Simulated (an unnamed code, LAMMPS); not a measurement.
**What do other settings change for glassy 85GeO2-15Li2O (mol %) (78 atoms)?**

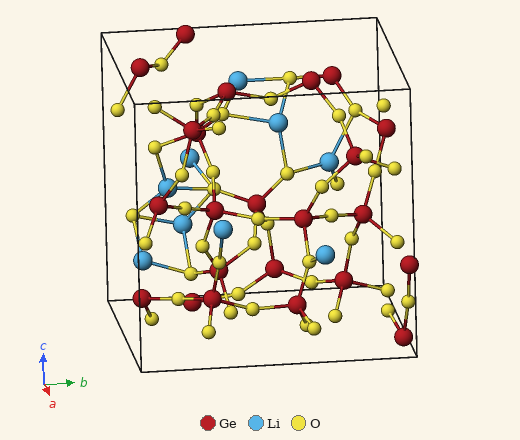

The cell (germanium red, lithium blue, oxygen yellow). Bonds to atoms that aren't drawn are left out. Some periodic images of atoms are drawn too.

Density of this cell: 3.61 g/cm³. The cell holds 78 atoms: 22 Ge, 8 Li and 48 O. Its edges and angles: a = 10.364 Å, b = 10.364 Å, c = 10.364 Å, α = 90.0°, β = 90.0°, γ = 90.0°. 78 atoms (22 Ge, 8 Li, 48 O) placed at random at 3.6 g/cm³, melted at 4000 K for 10 ps at fixed volume with the Morse and Coulomb pair potential with partial charges (Pedone, Malavasi, Menziani, Cormack and Segre, J. Phys. Chem. B 110, 11780 (2006)). Quenched from 4000 K to 300 K at 10 K/ps and fixed volume, held 10 ps at zero pressure.

Geometry: as built.

Reference run: Kohn-Sham DFT, PBE, PAW (set soft_2), plane waves (unnamed code), cutoff 420 eV, Γ point, fixed occupations.

```
r.m.s. force component                           : 1.172 eV/Å
pressure                                         : 6.845 GPa
gap (highest filled to lowest empty level) : 1.444 eV
SCF cycles                                       : 9
time                                             : 40 s on 4 threads of Arm Neoverse N1, shared host
```

Variants, in no order:
A. support functions medium
B. cutoff 200 eV
C. functional PBEsol
D. functional r2SCAN (500 eV)

**Question.** Rank the variants by how far their forces lie from the reference's, least first.

A, C, D, B.

| variant | Δ force, r.m.s. (meV/Å) | share of r.m.s. force (%) |
| --- | --- | --- |
| A. support functions medium | 4.27 | 0.364 |
| C. functional PBEsol | 99.8 | 8.52 |
| D. functional r2SCAN (500 eV) | 164 | 14.0 |
| B. cutoff 200 eV | 285 | 24.3 |

[Logs are printed without paths, hosts, clocks, repeated set-up lines and the standing remarks that a program may print on its own settings, such as how far it seeks lower states.]

[Hosts, paths, dates, database ids (printed as entryN), source tags and the programs' standing remarks are cut or masked in the printed files.]
